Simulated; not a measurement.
# Bilayer BN: surface electronic structure, part 3 of 3

Aim: the bands that angle-resolved photoemission would see on bilayer BN, and the vacuum level.

DFT, PBEsol, plane-wave PAW, default files, scalar-relativistic.

So far, gap on the k-mesh (eV): step 2 (the crystal that the slab is cut from) 4.19.

The database entry behind the starting cell differs from later determinations by our own check (about 0.3 % short, minor phase), so it need not match the best structure at ambient conditions.

## 4. Bands by layer (continued)

The intensity has structure finer than the step of the table below, so its rows give means over 1 eV, whole bins alone (the curve runs from -19.5 to 1.44 eV). Peaks (eV: height): N K -8.2: 54.5, -4.2: 99.9, -1.6: 85.7; N K, E along x -8.2: 81.3, -4.2: 116; N K, E along y -8.2: 81.3, -4.2: 116; N K, E along z -0.7: 214; B K -14.6: 65.1, -8.1: 34.5, -4.2: 99.9.

Shapes are the site's partial DOS without matrix elements, which overweights lines from ligand s bands. Table of intensity by emission energy less the core level's binding energy, zero at the valence-band maximum; means over each step; 7 of 8 lines; values in % of the unpolarised maximum:

```
emission energy less the core level's binding energy (eV)    N K  N K, E along x  N K, E along y  N K, E along z   B K  B K, E along x  B K, E along y
                                                      -18  0.702            1.00            1.00           0.103  6.57            9.69            9.69
                                                      -17   1.78            2.61            2.61           0.124  19.7            29.3            29.3
                                                      -16   2.74            4.05            4.05           0.140  36.3            54.3            54.3
                                                      -15   2.66            3.90            3.90           0.161  57.1            85.5            85.5
                                                      -14   1.46            2.09            2.09           0.187  43.5            65.1            65.1
                                                      -13  0.932            1.29            1.29           0.224  9.75            14.5            14.5
                                                      -12   1.12            1.54            1.54           0.279  3.67            5.38            5.38
                                                      -11   1.79            2.51            2.51           0.359  2.51            3.59            3.59
                                                      -10   4.33            6.26            6.26           0.484  2.99            4.25            4.25
                                                       -9   25.6            38.0            38.0           0.710  12.2            17.9            17.9
                                                       -8   50.5            75.2            75.2            1.15  30.5            45.2            45.2
                                                       -7   41.8            61.5            61.5            2.40  23.0            33.0            33.0
                                                       -6   49.5            67.2            67.2            14.0  34.8            40.5            40.5
                                                       -5   69.0            82.7            82.7            41.7  64.4            63.4            63.4
                                                       -4   94.0             105             105            72.4  94.9            91.8            91.8
                                                       -3   80.1            75.0            75.0            90.4  73.0            58.1            58.1
                                                       -2   75.5            52.2            52.2             122  57.3            36.5            36.5
                                                       -1   72.9            15.6            15.6             188  34.7            9.99            9.99
                                                        0   33.7            2.14            2.14            96.7  6.72            1.37            1.37
```

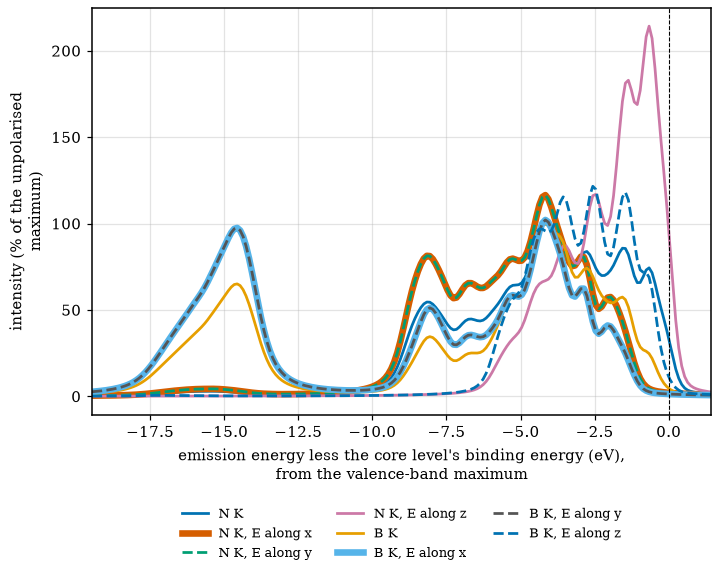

Intensity, plotted against emission energy less the core level's binding energy.

Sums over each group's atoms; left-over states aren't shared out by site. Site centres, by row:

```
  group  element  shell  occupied states  centre of occupied part (eV)  centre up to the window's top (eV)
layer 1        N     2s            1.147                        -14.69                              -10.96
layer 1        N     2p            4.185                        -4.288                              -3.121
layer 1        B     2s           0.6233                        -10.74                              -4.895
layer 1        B     2p            1.981                        -7.505                               -1.29
layer 2        N     2s            1.147                        -14.69                              -10.96
layer 2        N     2p            4.185                        -4.288                              -3.121
layer 2        B     2s           0.6233                        -10.74                              -4.895
layer 2        B     2p            1.981                        -7.505                               -1.29
```

Window up to 10.4 eV. Shell moments, by row:

```
element  shell  occupied states an atom  centre of occupied part (eV)  rms width of occupied part (eV)  centre up to the window's top (eV)  rms width up to the window's top (eV)
      N     2s                    1.147                        -14.69                            2.771                              -10.96                                  8.966
      N     2p                    4.185                        -4.288                            2.807                              -3.121                                  4.443
      B     2s                   0.6233                        -10.74                            5.015                              -4.895                                  9.987
      B     2p                    1.981                        -7.505                            5.347                               -1.29                                  8.191
```

Recipe: projected DOS times atomic cross section and asymmetry factor (unpolarised light, 54.7° from the beam), occupied states only, Fermi edge at 77 K, a Lorentzian width of 0.1 eV growing by 0.05 eV per eV of binding energy, and a resolution of 0.3 eV. Each atom is damped by exp[−depth/(λ cos θ)], θ = 45° from the normal, λ from the universal curve. Curves are cut 10 eV under the photon energy, above any shell that the free atom's threshold puts out of reach, or at the lower edge of the window: 11.2 eV at 21.2 eV, 19.5 eV at 150 eV, 19.5 eV at 1486.7 eV, 19.5 eV at 5414.7 eV and 19.5 eV at 5950 eV. Matrix elements of the solid and inelastic losses aren't modelled, nor non-dipole terms, which matter above 3 keV.

Share of each shell in the spectrum's area (%), by photon energy:

```
shell  21.2 eV  150 eV  1486.7 eV  5414.7 eV  5950 eV
 N 2s      0.0    33.2       75.8       86.1     86.5
 N 2p     83.6    55.4       13.4        4.2      3.8
 B 2s      1.9     7.6       10.2        9.6      9.5
 B 2p     14.6     3.7        0.6        0.1      0.1
```

Cross sections used, in Mb an electron:

```
shell  21.2 eV  150 eV  1486.7 eV  5414.7 eV  5950 eV
 N 2s        -    0.12     5.8e-4     1.4e-5   1.0e-5
 N 2p      3.1   0.053     2.8e-5     1.8e-7   1.2e-7
 B 2s     0.80   0.050     1.4e-4     2.8e-6   2.1e-6
 B 2p      1.6  0.0076     2.4e-6     1.4e-8   9.2e-9
```

Regions along c: top from 10.0 to 14.8 Å, middle from 8.3 to 10.0 Å. The middle region lies between layers and holds no atom.

States with weight above 0.08 nearest the zero at K of the zone, within the window kept, -5.8 to 8.2 eV (levels that the program groups as degenerate share a row):

```
E (eV)  weight, total  weight, top  weight, middle
  0.00           2.00         0.89            0.20
  4.72           2.00         0.83            0.33
```

States with weight above 0.08 nearest the zero at Γ of the zone, within the window kept, -5.8 to 8.2 eV (levels that the program groups as degenerate share a row):

```
E (eV)  weight, total  weight, top  weight, middle
 -4.71           1.00         0.45            0.09
 -1.28           2.00         0.99            0.02
 -1.25           2.00         0.99            0.02
  4.92           1.00         0.37            0.15
  5.52           1.00         0.41            0.01
  6.22           1.00         0.06            0.07
  7.71           1.00         0.23            0.24
  7.73           1.00         0.16            0.01
```

States with weight above 0.08 nearest the zero at M of the zone, within the window kept, -5.8 to 8.2 eV (levels that the program groups as degenerate share a row):

```
E (eV)  weight, total  weight, top  weight, middle
 -4.12           1.00         0.49            0.01
 -4.08           1.00         0.49            0.01
 -1.19           1.00         0.43            0.14
 -0.62           1.00         0.46            0.08
  4.42           1.00         0.38            0.23
  5.18           1.00         0.43            0.13
```

The largest force component on a free atom is 0.036 eV/Å, a little over the usual target of 0.03 eV/Å.

## 5. What came out

```json
{
  "ionisation potential": "5.91 eV",
  "electron affinity (Kohn–Sham)": "1.53 eV"
}
```

The valence top of bilayer BN lies 5.91 eV below the vacuum and the lowest empty level 1.53 eV. The gap on the path is indirect, from a point between K and Γ to M. The scalar-relativistic gap is 0.19 eV wider than in the crystal as given, the usual direction, since the bands that disperse along the stacking narrow in few sheets; relaxation of the sheet may add to it. At 21.2 eV the valence spectrum has its highest listed peaks within 10.8 eV at 0.7 eV (N 2p), 1.5 eV (N 2p), 2.8 eV (N 2p), 3.6 eV (N 2p) and 4.2 eV (N 2p). At 1486.7 eV the valence spectrum has its highest listed peaks within 13 eV at 4.2 eV (N 2p), 5.3 eV (mixed, N 2p leading), 5.9 eV (mixed, N 2s leading), 6.8 eV (mixed, N 2s leading) and 8.1 eV (mixed, B 2s leading), and the deeper N 2s line at 14.6 eV is higher still. The shell named is the one with most of the intensity, cross sections included, not always the one with most states there. In the main run, from 1486.7 eV towards hard X-rays the N 2s share grows by 11 points, as its cross section falls more slowly with photon energy than those of the shells it gains on. The in-plane lattice is the parent's, not this functional's own, and band edges are sensitive to such strain. Where the k-mesh misses a band edge that the path finds, ionisation potential and affinity are moved to the path's edges (step: bands). The affinity uses the Kohn–Sham gap, which is too small, so the true affinity is lower and the true ionisation potential usually higher.

Run times and hardware (BN, 4 atoms, cutoff 420 eV), all on 4 threads of Intel Xeon Platinum 8488C (Sapphire Rapids), shared host:

| run | level | k-mesh | dense mesh | wall time |
| --- | --- | --- | --- | --- |
| SCF, fields at the nuclei and DOS | PBEsol | 12×12×4 | 18×18×6 | 2.5 s |
| relaxation of atoms | PBEsol+D3(BJ) | 12×12×1 | – | 1.1 s |
| SCF, states at listed k-points, fields at the nuclei and DOS | PBEsol | 12×12×1 | – | 1.4 s |

[Logs are printed without paths, hosts, clocks, repeated set-up lines and the standing remarks that a program may print on its own settings, such as how far it seeks lower states.]

[Hosts, paths, dates, database ids (printed as entryN), source tags and the programs' standing remarks are cut or masked in the printed files.]

[Maps of the electrostatic potential energy from the program leave out the sawtooth potential of an applied field or a dipole correction, so their vacuum need not be flat; work functions include it.]
